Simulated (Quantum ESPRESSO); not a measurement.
## Angle-resolved view of monolayer T-MgI2, strain +4 %

Aim: the bands that angle-resolved photoemission would see on monolayer T-MgI2, strain +4 %, and the vacuum level. Spin–orbit coupling is left out of the bands unless a step names it.

Calculated with Quantum ESPRESSO 7.5; DFT, PBEsol, plane waves, ultrasoft GBRV pseudopotentials, scalar-relativistic.

### Step 1. The structure

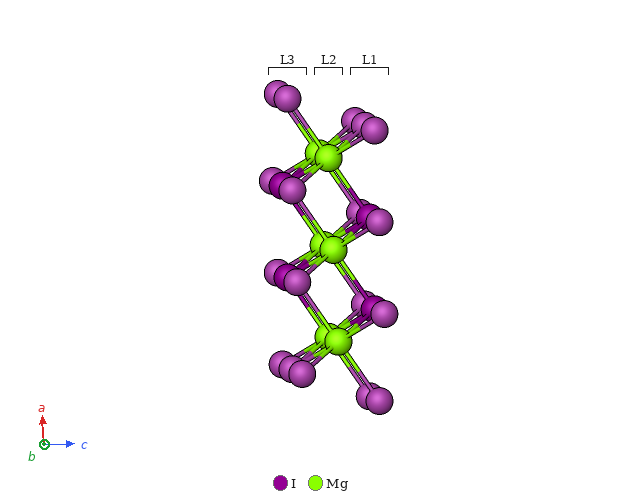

The starting structure, seen from the side, with the c axis across the page (iodine purple, magnesium green). 2×1×1 cells are drawn. Some periodic images of atoms are drawn too.

The cell holds 3 atoms: 2 I and 1 Mg. Its edges and angles: a = 4.306 Å, b = 4.306 Å, c = 18.440 Å, α = 90.0°, β = 90.0°, γ = 120.0°. It derives from MgI2. How the cell was made: sheets cut from a layered crystal; 1 sheet; biaxial strain (%): 4. Regions: L1, 1 atom (1 I); L2, 1 atom (1 Mg); L3, 1 atom (1 I). Vacuum lies along c.

### Step 2. Relaxing the atoms

Levels and vacuum steps follow bond lengths, so the atoms are relaxed first. A dispersion term is on.

relax.in

```
&control
  calculation = 'relax'
  prefix = 'pes'
  outdir = './tmp'
  pseudo_dir = './pp'
  tprnfor = .true.
  nstep = 45
  forc_conv_thr = 0.00117
/
&system
  ibrav = 0
  nat = 3
  ntyp = 2
  ecutwfc = 40.0
  ecutrho = 200.0
  occupations = 'smearing'
  nbnd = 20
  smearing = 'fd'
  degauss = 0.00147
  vdw_corr = 'dft-d3'
  dftd3_version = 4
/
&electrons
  conv_thr = 1.8e-08
  mixing_beta = 0.3
  electron_maxstep = 120
  mixing_mode = 'local-TF'
/
&ions
/
ATOMIC_SPECIES
I 126.9045 i_pbesol_v1.uspp.F.UPF
Mg 24.3050 mg_pbesol_v1.4.uspp.F.UPF
CELL_PARAMETERS angstrom
 4.305600000 0.000000000 0.000000000
 -2.152800000 3.728758979 0.000000000
 0.000000000 0.000000000 18.440000000
ATOMIC_POSITIONS crystal
I 0.333333333 0.666666667 0.593275488
Mg 0.000000000 0.000000000 0.500000000
I 0.666666667 0.333333333 0.406724512
K_POINTS automatic
6 6 1 0 0 0
```

Started as:

```sh
OMP_NUM_THREADS=1 mpirun -n 4 pw.x -nk 4 -in relax.in > relax.out
```

Log:

```text
Program PWSCF v.7.5 starts

     This program is part of the open-source Quantum ESPRESSO suite
     for quantum simulation of materials; please cite
         "P. Giannozzi et al., J. Phys.:Condens. Matter 21 395502 (2009);
         "P. Giannozzi et al., J. Phys.:Condens. Matter 29 465901 (2017);
         "P. Giannozzi et al., J. Chem. Phys. 152 154105 (2020);
          URL
     in publications or presentations arising from this work. More details at

     Parallel version (MPI & OpenMP), running on       4 processor cores
     Number of MPI processes:                 4
     Threads/MPI process:                     1

     MPI processes distributed on     1 nodes
     133723 MiB available memory on the printing compute node when the environment starts

     Current dimensions of program PWSCF are:
     Max number of different atomic species (ntypx) = 10
     Max number of k-points (npk) =  40000
     Max angular momentum in pseudopotentials (lmaxx) =  4
     Message from routine setup:
     using ibrav=0 with symmetry is DISCOURAGED, use correct ibrav instead

     K-points division:     npool     =       4
     Subspace diagonalization in iterative solution of the eigenvalue problem:
     a serial algorithm will be used

     G-vector sticks info
     --------------------
     sticks:   dense  smooth     PW     G-vecs:    dense   smooth      PW
     Sum         913     745    211                95497    68469   10785

     Using Slab Decomposition

     bravais-lattice index     =            0
     lattice parameter (alat)  =       8.1364  a.u.
     unit-cell volume          =    1997.8161 (a.u.)^3
     number of atoms/cell      =            3
     number of atomic types    =            2
     number of electrons       =        24.00
     number of Kohn-Sham states=           20
     kinetic-energy cutoff     =      40.0000  Ry
     charge density cutoff     =     200.0000  Ry
     scf convergence threshold =      1.8E-08
     mixing beta               =       0.3000
     number of iterations used =            8  local-TF  mixing
     energy convergence thresh.=      1.0E-04
     force convergence thresh. =      1.2E-03
     Exchange-correlation= SLA  PW   PSX  PSC
                           (   1   4  10   8   0   0   0)
     nstep                     =           45

     celldm(1)=   8.136405  celldm(2)=   0.000000  celldm(3)=   0.000000
     celldm(4)=   0.000000  celldm(5)=   0.000000  celldm(6)=   0.000000

     crystal axes: (cart. coord. in units of alat)
               a(1) = (   1.000000   0.000000   0.000000 )
               a(2) = (  -0.500000   0.866025   0.000000 )
               a(3) = (   0.000000   0.000000   4.282795 )

     reciprocal axes: (cart. coord. in units 2 pi/alat)
               b(1) = (  1.000000  0.577350 -0.000000 )
               b(2) = (  0.000000  1.154701  0.000000 )
               b(3) = (  0.000000 -0.000000  0.233492 )

     PseudoPot. # 1 for I  read from file:
     ./pp/i_pbesol_v1.uspp.F.UPF
     Pseudo is Ultrasoft + core correction, Zval =  7.0
     Generated by new atomic code, or converted to UPF format
     Using radial grid of  893 points,  6 beta functions with:
                l(1) =   0
                l(2) =   0
                l(3) =   1
                l(4) =   1
                l(5) =   2
                l(6) =   2
     Q(r) pseudized with  8 coefficients,  rinner =    1.500   1.500   1.500
                                                       1.500   1.500

     PseudoPot. # 2 for Mg read from file:
     ./pp/mg_pbesol_v1.4.uspp.F.UPF
     Pseudo is Ultrasoft, Zval = 10.0
     Generated by new atomic code, or converted to UPF format
     Using radial grid of  821 points,  7 beta functions with:
                l(1) =   0
                l(2) =   0
                l(3) =   0
                l(4) =   1
                l(5) =   1
                l(6) =   2
                l(7) =   2
     Q(r) pseudized with  8 coefficients,  rinner =    1.200   1.200   1.200
                                                       1.200   1.200

     atomic species   valence    mass     pseudopotential
     I                 7.00   126.90450     I ( 1.00)
     Mg               10.00    24.30500     Mg( 1.00)

     12 Sym. Ops., with inversion, found

   Cartesian axes

     site n.     atom                  positions (alat units)
         1        I      tau(   1) = (  -0.0000000   0.5773503   2.5408770  )
         2        Mg     tau(   2) = (   0.0000000   0.0000000   2.1413973  )
         3        I      tau(   3) = (   0.5000000   0.2886751   1.7419175  )

     --------------------------------------------
     DFT-D3 Dispersion Correction (3-body terms):
     --------------------------------------------
       Reference C6 values for interpolation:

         atom   Coordination number   C6
         Mg         0.000          1366.75
         Mg         0.963           902.54
         Mg         1.950           351.12
         I          0.000           703.93
         I          0.997           717.00

       Values used:

         atom   Coordination number  R0_AB[au]  C6      C8
         I          3.197            3.532    717.00  65856.01
         Mg         5.554            3.292    351.12  31436.69
         I          3.197            3.532    717.00  65856.01

         Molecular C6 ( Ry / a.u.^6 ) =      5164.80

     number of k points=     7  Fermi-Dirac smearing, width (Ry)=  0.0015
                       cart. coord. in units 2pi/alat
        k(    1) = (   0.0000000   0.0000000   0.0000000), wk =   0.0555556
        k(    2) = (   0.0000000   0.1924501   0.0000000), wk =   0.3333333
        k(    3) = (   0.0000000   0.3849002   0.0000000), wk =   0.3333333
        k(    4) = (   0.0000000  -0.5773503   0.0000000), wk =   0.1666667
        k(    5) = (   0.1666667   0.2886751   0.0000000), wk =   0.3333333
        k(    6) = (   0.1666667   0.4811252   0.0000000), wk =   0.6666667
        k(    7) = (   0.3333333   0.5773503   0.0000000), wk =   0.1111111

     Dense  grid:    95497 G-vectors     FFT dimensions: (  40,  40, 160)

     Smooth grid:    68469 G-vectors     FFT dimensions: (  36,  36, 144)

     Estimated max dynamical RAM per process >     154.87 MB

     Estimated total dynamical RAM >     549.55 MB

     Check: negative core charge=   -0.000002

     Initial potential from superposition of free atoms

     starting charge      23.6996, renormalised to      24.0000

     negative rho (up, down):  4.518E-04 0.000E+00
     Starting wfcs are   13 randomized atomic wfcs +    7 random wfcs

[...]
k = 0.0000-0.5774 0.0000 (  8562 PWs)   bands (ev):

[...]
k = 0.1667 0.4811 0.0000 (  8531 PWs)   bands (ev):

[...]
k = 0.3333 0.5774 0.0000 (  8520 PWs)   bands (ev):

[...]
4.8238   4.8238   4.8248   5.2022

     the Fermi energy is    -2.1789 ev

!    total energy              =    -255.64202205 Ry
     estimated scf accuracy    <          3.7E-10 Ry
     smearing contrib. (-TS)   =       0.00000000 Ry
     internal energy E=F+TS    =    -255.64202205 Ry

     The total energy is F=E-TS. E is the sum of the following terms:
     one-electron contribution =    -522.47785646 Ry
     hartree contribution      =     259.45821750 Ry
     xc contribution           =    -112.39537049 Ry
     ewald contribution        =     119.81254608 Ry
     DFT-D3 Dispersion         =      -0.03955869 Ry

     convergence has been achieved in   9 iterations

     negative rho (up, down):  8.928E-05 0.000E+00

     Forces acting on atoms (cartesian axes, Ry/au):

     atom    1 type  1   force =     0.00000000    0.00000000    0.00015126
     atom    2 type  2   force =     0.00000000    0.00000000    0.00000000
     atom    3 type  1   force =     0.00000000    0.00000000   -0.00015126

     Total force =     0.000214     Total SCF correction =     0.000026
     SCF correction compared to forces is large: reduce conv_thr to get better values
     Energy error            =      1.1E-04 Ry
     Gradient error          =      1.5E-04 Ry/Bohr

     number of scf cycles    =   7
     number of bfgs steps    =   6

     energy             old  =    -255.6419072426 Ry
     energy             new  =    -255.6420220546 Ry

     CASE: energy            _new < energy            _old

     new trust radius        =       0.0016172879 bohr
     new conv_thr            =       0.0000000002 Ry

ATOMIC_POSITIONS (crystal)
I                0.3333333330        0.6666666670        0.5864621179
Mg              -0.0000000000       -0.0000000000        0.5000000000
I                0.6666666670        0.3333333330        0.4135378821

     XML data file
     NEW-OLD atomic charge density approx. for the potential

     Check: negative core charge=   -0.000002

     negative rho (up, down):  8.922E-05 0.000E+00

     total cpu time spent up to now is      175.6 secs

     per-process dynamical memory:    80.7 Mb

     Self-consistent Calculation

     iteration #  1     ecut=    40.00 Ry     beta= 0.30
     Davidson diagonalization with overlap
     ethr =  1.00E-06,  avg # of iterations =  2.0

     Threshold (ethr) on eigenvalues was too large:
     Diagonalizing with lowered threshold

     Davidson diagonalization with overlap
     ethr =  1.54E-10,  avg # of iterations =  5.0

     negative rho (up, down):  8.930E-05 0.000E+00

     total cpu time spent up to now is      179.3 secs

     total energy              =    -255.64202232 Ry
     estimated scf accuracy    <       0.00000007 Ry

     iteration #  2     ecut=    40.00 Ry     beta= 0.30
     Davidson diagonalization with overlap
     ethr =  2.76E-10,  avg # of iterations =  1.0

     negative rho (up, down):  8.963E-05 0.000E+00

     total cpu time spent up to now is      181.7 secs

     total energy              =    -255.64202230 Ry
     estimated scf accuracy    <       0.00000004 Ry

     iteration #  3     ecut=    40.00 Ry     beta= 0.30
     Davidson diagonalization with overlap
     ethr =  1.79E-10,  avg # of iterations =  1.9

     negative rho (up, down):  8.997E-05 0.000E+00

     total cpu time spent up to now is      184.2 secs

     total energy              =    -255.64202230 Ry
     estimated scf accuracy    <          1.9E-09 Ry

     iteration #  4     ecut=    40.00 Ry     beta= 0.30
     Davidson diagonalization with overlap
     ethr =  7.74E-12,  avg # of iterations =  1.7

     negative rho (up, down):  9.000E-05 0.000E+00

     total cpu time spent up to now is      186.6 secs

     total energy              =    -255.64202230 Ry
     estimated scf accuracy    <          2.2E-10 Ry

     iteration #  5     ecut=    40.00 Ry     beta= 0.30
     Davidson diagonalization with overlap
     ethr =  9.05E-13,  avg # of iterations =  3.4

     negative rho (up, down):  8.929E-05 0.000E+00

     total cpu time spent up to now is      188.3 secs

     End of self-consistent calculation

          k = 0.0000 0.0000 0.0000 (  8525 PWs)   bands (ev):

[...]
3.1477   3.1477   3.6660   4.6681

          k = 0.0000 0.1925 0.0000 (  8530 PWs)   bands (ev):

[...]
3.2262   3.6009   3.9512   4.2697

          k = 0.0000 0.3849 0.0000 (  8536 PWs)   bands (ev):

[...]
3.9159   4.1437   4.4905   4.8684

          k = 0.0000-0.5774 0.0000 (  8562 PWs)   bands (ev):

   -78.0847 -45.0409 -45.0337 -45.0333 -14.4168 -14.2496  -6.5899  -5.8996
    -4.5398  -4.3715  -3.7571  -3.6877   0.3307   2.1914   2.7078   3.7186
     4.1786   5.1003   5.1788   5.4936

          k = 0.1667 0.2887 0.0000 (  8516 PWs)   bands (ev):

   -78.0847 -45.0410 -45.0335 -45.0333 -14.6755 -14.2763  -5.9898  -5.2561
    -4.8382  -3.9990  -3.9003  -3.4747   1.3390   2.7713   2.8921   3.1806
     3.7694   3.8412   4.2184   4.3534

          k = 0.1667 0.4811 0.0000 (  8531 PWs)   bands (ev):

   -78.0847 -45.0409 -45.0337 -45.0334 -14.4291 -14.2386  -6.3843  -5.7249
    -5.0500  -4.4712  -3.9611  -3.6087   1.0203   2.9389   3.2384   3.4626
     4.1293   4.5738   5.0418   5.3107

          k = 0.3333 0.5774 0.0000 (  8520 PWs)   bands (ev):

   -78.0847 -45.0409 -45.0335 -45.0335 -14.2846 -14.2846  -6.3016  -5.5745
    -5.5745  -4.9319  -3.7936  -3.7936   1.3126   3.5215   3.5215   4.2833
     4.8240   4.8251   4.8251   5.2017

     the Fermi energy is    -2.1793 ev

!    total energy              =    -255.64202230 Ry
     estimated scf accuracy    <          9.9E-11 Ry
     smearing contrib. (-TS)   =       0.00000000 Ry
     internal energy E=F+TS    =    -255.64202230 Ry

     The total energy is F=E-TS. E is the sum of the following terms:
     one-electron contribution =    -522.36793550 Ry
     hartree contribution      =     259.40295476 Ry
     xc contribution           =    -112.39486816 Ry
     ewald contribution        =     119.75737987 Ry
     DFT-D3 Dispersion         =      -0.03955327 Ry

     convergence has been achieved in   5 iterations

     negative rho (up, down):  8.929E-05 0.000E+00

     Forces acting on atoms (cartesian axes, Ry/au):

     atom    1 type  1   force =    -0.00000000   -0.00000000    0.00000035
     atom    2 type  2   force =     0.00000000    0.00000000    0.00000000
     atom    3 type  1   force =     0.00000000    0.00000000   -0.00000035

     Total force =     0.000000     Total SCF correction =     0.000006
     SCF correction compared to forces is large: reduce conv_thr to get better values
     Energy error            =      2.5E-07 Ry
     Gradient error          =      3.5E-07 Ry/Bohr

     bfgs converged in   8 scf cycles and   7 bfgs steps
     (criteria: energy <  1.0E-04 Ry, force <  1.2E-03 Ry/Bohr)

     End of BFGS Geometry Optimization

     Final energy             =    -255.6420223041 Ry

     File ./tmp/pes.bfgs deleted, as requested
Begin final coordinates

ATOMIC_POSITIONS (crystal)
I                0.3333333330        0.6666666670        0.5864621179
Mg              -0.0000000000       -0.0000000000        0.5000000000
I                0.6666666670        0.3333333330        0.4135378821
End final coordinates

     XML data file, charge density, pseudopotentials, collected wavefunctions

     Called by init_run:

     Called by electrons:

     Called by c_bands:

     Called by *egterg:

     Called by h_psi:
                                        0.00s GPU  (     491 calls)

     General routines

     Parallel routines

=------------------------------------------------------------------------------=
   JOB DONE.
=------------------------------------------------------------------------------=
```

The job ended after 3.2 min (4 MPI ranks of Intel Xeon at 2.70GHz, shared host).

Step by step:

```
step  energy less that of the first step (eV)  largest force (eV/Å)
   1                                   0.0000                0.5237
   2                                  -0.0109                0.4837
   3                                  -0.0218                0.4381
   4                                  -0.0361                0.3682
   5                                  -0.0529                0.2580
   6                                  -0.0666                0.0842
   7                                  -0.0682                0.0039
   8                                  -0.0682                0.0000
```

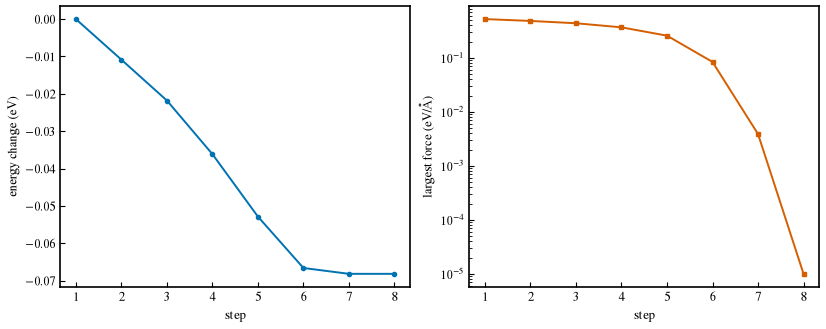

Energy and largest force along the relaxation.

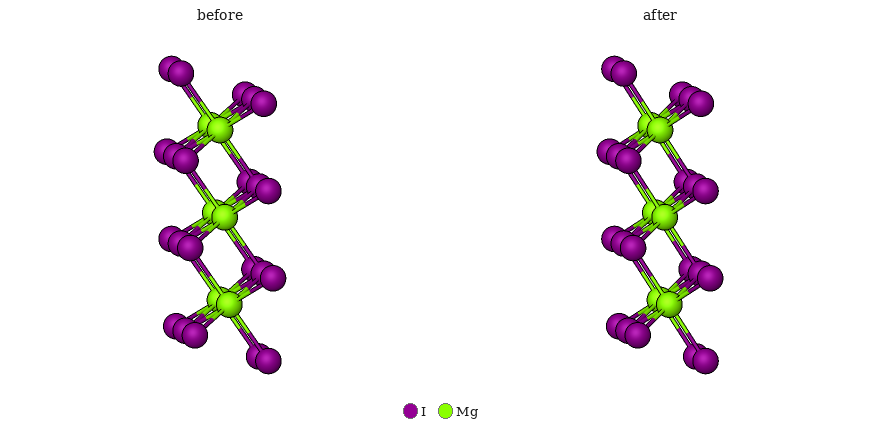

The structure before and after the relaxation, drawn at the same scale.

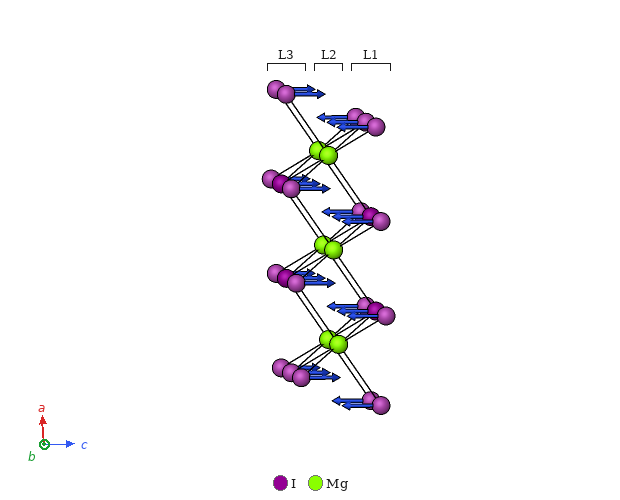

Displacements in the relaxation, exaggerated; the longest in the cell stands for 0.13 Å. 2×1×1 cells are drawn. Some periodic images of atoms are drawn too.

The atoms that moved most (Å):

```
atom     dx     dy      dz  length
  I3  0.000  0.000   0.126   0.126
  I1  0.000  0.000  -0.126   0.126
```

The relaxed structure:

```
CELL_PARAMETERS angstrom
4.30560 0.00000 0.00000
-2.15280 3.72876 0.00000
0.00000 0.00000 18.44000
ATOMIC_POSITIONS crystal
I 0.33333 0.66667 0.58646
Mg 0.00000 0.00000 0.50000
I 0.66667 0.33333 0.41354
```

Numbers from this step:

```yaml
free_energy: -3478.1869 eV
fermi_energy: -2.179 eV
gap_on_the_k_mesh: 3.723 eV
```

From the first step to the last the energy fell by 0.068 eV, and the largest move was 0.13 Å (I3 and 1 other atom alike).

(Part 1 of 3 ends here.)

[Logs are printed without paths, hosts, clocks, repeated set-up lines and the standing remarks that a program may print on its own settings, such as how far it seeks lower states.]

[Hosts, paths, dates, database ids (printed as entryN), source tags and the programs' standing remarks are cut or masked in the printed files.]

[Maps of the electrostatic potential energy from the unnamed code leave out the sawtooth potential of an applied field or a dipole correction, so their vacuum need not be flat; work functions include it.]
